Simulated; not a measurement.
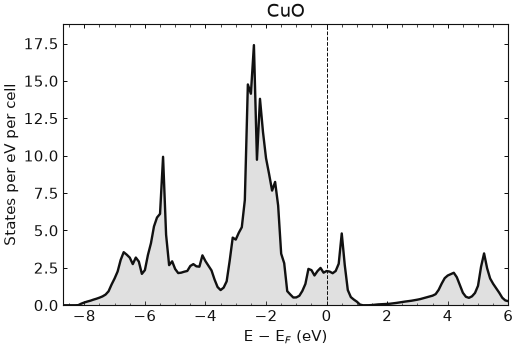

Density of states. Energies are counted from the Fermi level.

Input of the run:

```yaml
crystal:
  lattice:
    - [1.990968, -2.15355, 0.0]
    - [1.990968, 2.15355, 0.0]
    - [0.0, 0.0, 5.155928]
  atoms:
    - { symbol: Cu, position: [0.5, 0.0, 0.0] }
    - { symbol: Cu, position: [0.0, 0.5, 0.5] }
    - { symbol: O, position: [0.5, 0.5, 0.25] }
    - { symbol: O, position: [0.5, 0.5, 0.75] }
hamiltonian:
  xc: pbesol
  pseudopotentials: { kind: paw }
kpoints:
  mp_grid: { grid: [8, 8, 6] }
scf:
  occupations: { method: fermi_dirac, width: 0.05 }
  n_extra_bands: 10
output:
  forces: true
  stress: true
  eigenvalues: true
  dos: { projected: false, de: 0.05, nscf_kmesh: { grid: [12, 12, 9] } }
```

System: CuO, space group Cccm (No. 66), 4 atoms in the primitive cell.

PBEsol, built-in PAW, no spin polarisation, no spin-orbit coupling, 8×8×6 k mesh in the self-consistent step, 420 eV cutoff, Fermi-Dirac smearing of 0.05 eV.

Metal or insulator, and how many states lie at the Fermi level?

Answer. It is a metal. The density of states at the Fermi level is about 2.3 per eV and cell (mean within 0.25 eV), or 0.57 per atom.

The density of states comes from the program's own step for it, whose mesh and broadening can differ from those of the self-consistent step. The run has no spin polarisation, though such a crystal can be magnetic. Semilocal functionals often make such compounds metallic where correlation or magnetic order opens a gap, which also shifts bond lengths. The PAW data sets were made with another functional. The cell is at −6 GPa in this functional. The usual form of CuO is monoclinic. The k mesh is thin for a density of states, so fine features aren't converged.

Run time: the run behind this (4 atoms in its input) took 7 s of wall time on 2 threads of Arm Neoverse V2, with a peak memory of 0.39 GiB. The command was `dft run input.yaml --threads 2 --pin off --max-ram 5632MiB --backend cpu --events-out ev --progress --plain --runs-dir out`. The host was shared with other jobs. The program was a development build.
